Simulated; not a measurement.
# V_F (+1) in a 72-atom cell of Rb2SiF6 (Fm-3m), part 2 of 2

Aim: the structure, spin and electronic states of V_F in Rb2SiF6 (Fm-3m) with charge +1. The model is a cell of 72 host atoms with 1 F taken out.

Plane-wave PAW DFT, PBEsol; relaxation and single points of a defect supercell at fixed charge in a uniform background.

So far: Set-up; Relaxing the atoms, PBEsol.

### 3. Single point on the relaxed structure

Level of this step: plane-wave PAW DFT, PBEsol; single point of a charged defect supercell on the structure relaxed with PBEsol.

This run also reports how far each state near the gap is spread.

qp1.point/input.yaml reads:

```yaml
crystal:
  checkpoint: "../qp1.relax.run"
  host: checkpoint
total_charge: 1
basis:
  ecutwfc: 420
  xc_grid: 2
hamiltonian:
  xc: pbesol
kpoints:
  mp_grid: { grid: [1, 1, 1], shift: [0.25, 0.25, 0.25] }
scf:
  occupations: { method: fixed }
  max_iter: 60
output:
  forces: true
  eigenvalues: true
  charged_corrections:
    epsilon: 1.95
    static_epsilon: 5.53
    defect_position: [0.398113, 0.398113, 0.601887]
  eigenstates: { localisation: true }
  populations: true
  band_densities: [{ bands: [v1, v1] }, { bands: [c1, c1] }]
  write_density: true
  write_potential: true
  volumetric_format: npy
checkpoint:
  read: "../qp1.relax.run"
  write: "../qp1.point.run"
  compress: false
  write_wavefunctions: false
  write_every: 100000
```

Started as:

```bash
$ dft run input.yaml --threads 4 --pin off --max-ram 6594MiB --backend cpu --events-out ev --progress --plain --runs-dir out
```

Numbers of over 12 decimals in the logs are rounded to 6 here.

What it wrote:

```text
[...]
crystal.checkpoint: the structure is that of <dir>, a `relax` run, at its step 9: its result, under pbesol at a charge of 1 e; 71 atoms read, 0 with a starting moment; crystal.structure_sha256 for this input is
[...]
Crystal: 71 atoms, lattice volume = 1191.930 Å³
Basis set: ecut = 420 eV, 23289 PW (Γ), exchange–correlation on 160×160×160 points (8 copies of the dense FFT grid, shifted against one another)
Bands: 323, of which v1, the nominal top of the filled ones, is band 252 counted from 1 (251 counted from 0)
Symmetry: 1 space group operations
[...]
k-points: 1
[...]
Stability of the state it starts from, as read at its close in the unpolarized treatment: not read negative (Ritz values of 1 − χ₀K, real part plus size of imaginary part, from 1.0 to 1.5, by its mixing steps under no symmetry)
[...]
SCF iter   1: F=—  HF=-94163.401510 eV  |F-HF|=—  |Δ(HF+E_count)|=         —  Δρ=2.95e-6  dr2=7.30e-8  ethr=4.58e-11  ⟨swp⟩=3.0  Hψ=783  notcnv=0
[...]
SCF iter   2: F=-94163.401510 eV  HF=-94163.401510 eV  |F-HF|=1.21e-8  |Δ(HF+E_count)|=   4.60e-9  Δρ=9.63e-7  dr2=1.48e-8  ethr=1.45e-11  ⟨swp⟩=8.0  Hψ=1896  notcnv=0
SCF 1 converged in 2 iterations: F = -94163.401510 eV  dr2 = 1.48e-8
[...]
WARN: The input density's exchange-correlation potential varies sharply where the density is thin. Do not read a vacuum level from v_tot or v_xc, or from such a field of the output density. [...]
SCF converged after 2 iterations
Free energy (F): -94163.401510 eV
[...]
Internal energy: -94163.401510 eV  (E = F + TS)
E sigma→0 (E₀):  -94163.401510 eV
Fermi energy:    0.797269 eV
[...]
--- Forces (eV/Å), atoms counted from 1 ---
  atom   1  Rb     0.00039768     0.00064012    -0.00085346
  atom   2  Rb    -0.00004058    -0.00023906     0.00076173
  [... 7 atoms left out ...]
  atom  10  Rb     0.00017557    -0.00080480    -0.00018734
  [... 10 atoms left out ...]
  atom  21  F      0.00015614     0.00045711     0.00242661
  [... 6 atoms left out ...]
  atom  28  Rb    -0.00072751    -0.00059043    -0.00082936
  [... 6 atoms left out ...]
  atom  35  F     -0.00334807     0.00071656     0.00094193
  [... 7 atoms left out ...]
  atom  43  F      0.00338645    -0.00041736     0.00111633
  [... 2 atoms left out ...]
  atom  46  Rb     0.00025515     0.00050858    -0.00106995
  [... 4 atoms left out ...]
  atom  51  F     -0.00023552     0.00028532     0.00217154
  [... 6 atoms left out ...]
  atom  58  F      0.00015099     0.00061377    -0.00375098
  [... 6 atoms left out ...]
  atom  65  Si     0.00064756    -0.00221195     0.00146922
  [... 6 atoms left out ...]
  max |Σ_I F_I| component: 1.43e-5 eV/Å
--- Charged-cell corrections in eV (Makov–Payne, q = +1.000 e, ε = 1.950 of the electrons, 5.530 with the ions) ---
[...]
E_corr1          = +1.005796  (monopole, q²α_M/2εL)
  F Makov-Payne    = n/a  (the rows are of the electrons' constant alone; dft place-levels tells what screens the charge)
[...]
--- Band table (eV) ---
[...]
--- Löwdin populations: 71 sites ---
  site symbol       q [e]
     0     Rb      8.1184
     1     Rb      8.1206
  [... 7 atoms left out ...]
     9     Rb      8.1182
  [... 10 atoms left out ...]
    20      F      7.4719
  [... 6 atoms left out ...]
    27     Rb      8.1182
  [... 6 atoms left out ...]
    34      F      7.4983
  [... 7 atoms left out ...]
    42      F      7.4983
  [... 2 atoms left out ...]
    45     Rb      8.1182
  [... 4 atoms left out ...]
    50      F      7.4719
  [... 6 atoms left out ...]
    57      F      7.4664
  [... 6 atoms left out ...]
    64     Si      2.1092
  [... 6 atoms left out ...]
  spilling = 0.006102 (of n_electrons = 504.000000)
--- Band densities, each state counted as filled ---
  window                                       electrons  max residual (eV)  cut levels
  bands: [v1, v1]                               2.000000             2.2e-9           0
  bands: [c1, c1]                               2.000000             1.3e-4           0
```

Run time: 22 s. Hardware: 4 threads of Intel Xeon Platinum 8488C (Sapphire Rapids), shared host; peak memory 2.2 GiB.

States next to the filling edge at the first k-point, on the run's own zero (eigenstates.tsv). The participation number counts the atoms that a state is spread over, of 71; bands count from 0.

| spin | band | energy (eV) | occupation | participation | largest share on | share |
| --- | --- | --- | --- | --- | --- | --- |
| both | 246 | 0.748 | 2.00 | 16.4 | F9 | 0.10 |
| both | 247 | 0.751 | 2.00 | 16.8 | F71 | 0.09 |
| both | 248 | 0.764 | 2.00 | 8.9 | F60 | 0.16 |
| both | 249 | 0.787 | 2.00 | 8.0 | F34 | 0.17 |
| both | 250 | 0.789 | 2.00 | 8.6 | F34 | 0.16 |
| both | 251 | 0.797 | 2.00 | 11.5 | F24 | 0.10 |
| both | 252 | 7.790 | 0.00 | 28.9 | F51 | 0.09 |
| both | 253 | 8.895 | 0.00 | 38.8 | F51 | 0.07 |
| both | 254 | 9.413 | 0.00 | 26.0 | F21 | 0.10 |
| both | 255 | 9.524 | 0.00 | 33.2 | F21 | 0.08 |
| both | 256 | 9.721 | 0.00 | 47.1 | F51 | 0.05 |

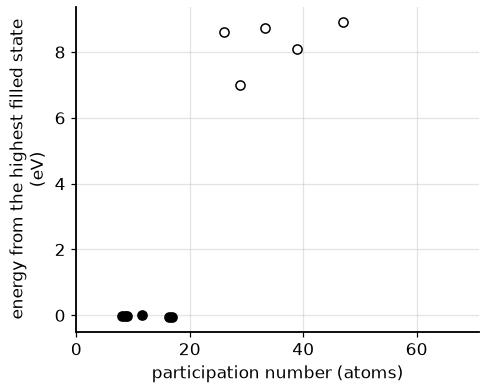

States next to the filling edge at the first k-point: energy against spread. Filled marks are occupied, open marks empty.

Under PBEsol at one point at (¼, ¼, ¼), the highest filled state is spread over 12 of 71 atoms, and the lowest empty one, 6.99 eV above it, is spread over 29 of 71 atoms.

Löwdin populations of the atoms near the centre, and their excess over far atoms of the same element, which can also hold differences between inequivalent host sites (the log counts sites from 0):

| atom | distance from the centre (Å) | electrons | excess |
| --- | --- | --- | --- |
| F51 | 1.76 | 7.472 | -0.055 |
| F21 | 1.78 | 7.472 | -0.055 |
| Si65 | 1.81 | 2.109 | -0.086 |
| F35 | 2.44 | 7.498 | -0.029 |
| F43 | 2.45 | 7.498 | -0.029 |
| Rb10 | 3.22 | 8.118 | -0.002 |
| Rb46 | 3.22 | 8.118 | -0.002 |
| Rb28 | 3.22 | 8.118 | -0.002 |

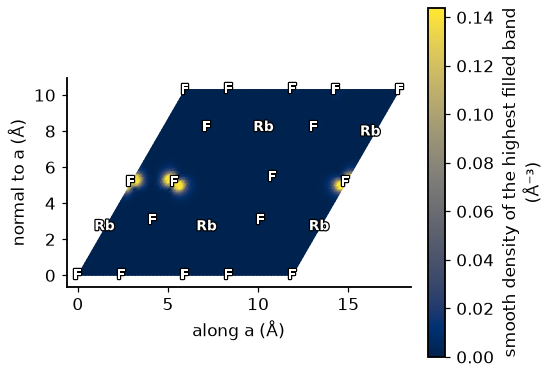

Smooth density of the highest filled band in the ac plane at fractional y = 0.399, through the centre, with atoms of Rb and F within 0.45 Å of it.

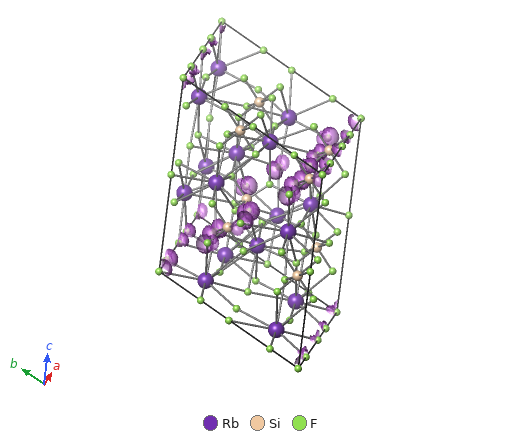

Surface of smooth density of the highest filled band = 0.037 Å⁻³, which holds about 70 % of the integral of its size. Bonds to atoms that aren't drawn are left out.

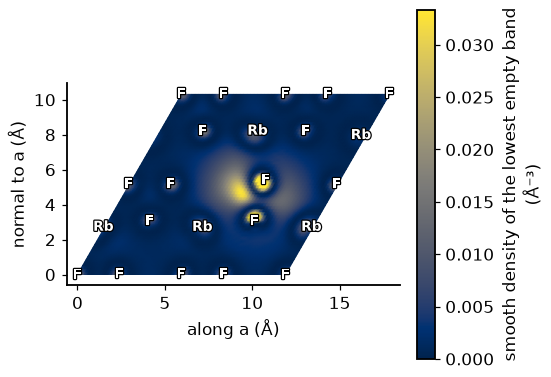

Smooth density of the lowest empty band in the ac plane at fractional y = 0.399, through the centre, with atoms of Rb and F within 0.45 Å of it.

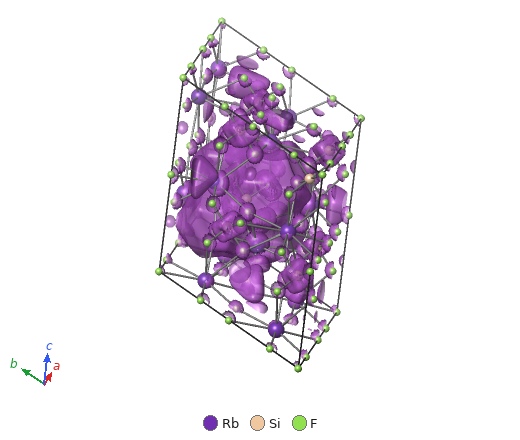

Surface of smooth density of the lowest empty band = 0.0015 Å⁻³, which holds about 70 % of the integral of its size. Bonds to atoms that aren't drawn are left out.

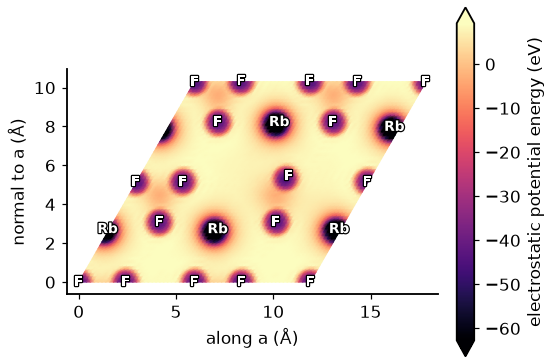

Electrostatic potential energy in the ac plane at fractional y = 0.399, through the centre, with atoms of Rb and F within 0.45 Å of it. With pseudopotentials it is smooth inside the atoms' cores, unlike the true potential.

From the caveats of place-levels on the PBEsol run of this state at one point at (¼, ¼, ¼), each cut to its opening words:

- charge +1: how wide its charge is, is not read beside other atoms or cores, and a band state would take no correction

### 4. Results

| Quantity | Value |
| --- | --- |
| charge | +1 |
| total moment | none, the run has no spin polarisation |
| energy gained in the first finished relaxation of this state as set up | 3.26 eV, from the randomly displaced start |
| largest displacement from the ideal sites | 0.73 Å |
| atoms nearest to the centre | F 1.76, F 1.78, Si 1.81, F 2.44, F 2.45, Rb 3.22, Rb 3.22, Rb 3.22, Rb 3.22 Å |
| correction by place-levels, image charge and alignment (PBEsol) | 0.28 eV |
| highest filled state at the first k-point | spread over 12 of 71 atoms |
| lowest empty state at the first k-point | 6.99 eV above it, spread over 29 of 71 atoms |

In words: At charge +1 the cell relaxes by 3.26 eV from its start (a figure that depends in part on that start) in its first finished relaxation; after the last one (PBEsol) atoms stand up to 0.73 Å from the ideal sites; at the first k-point the highest filled state is spread over 12 of 71 atoms and the lowest empty one lies 6.99 eV above it. place-levels (PBEsol) holds charge +1 at 0 μB, and puts (+1/0) at 5.46 eV above the valence top, with a gap of 7.26 eV. The energy fell by 3.263 eV from the randomly displaced start; against the sites as typed, F51 ends farthest off, by 0.73 Å, once the mean shift is taken out. What this leaves open: one k-point off the zone centre stands for the whole zone; PBEsol makes the gap too small and tends to spread out bound carriers.

[Logs are printed without paths, hosts, clocks, repeated set-up lines and the standing remarks that a program may print on its own settings, such as how far it seeks lower states.]

[Hosts, paths, dates, database ids (printed as entryN), source tags and the programs' standing remarks are cut or masked in the printed files.]

[A defect's name tells the site on which it was built; relaxed atoms can leave that site.]

[For some hosts the program warned that the k-mesh of the response run may be too coarse for force constants and the static dielectric constant; such warnings are not shown here.]
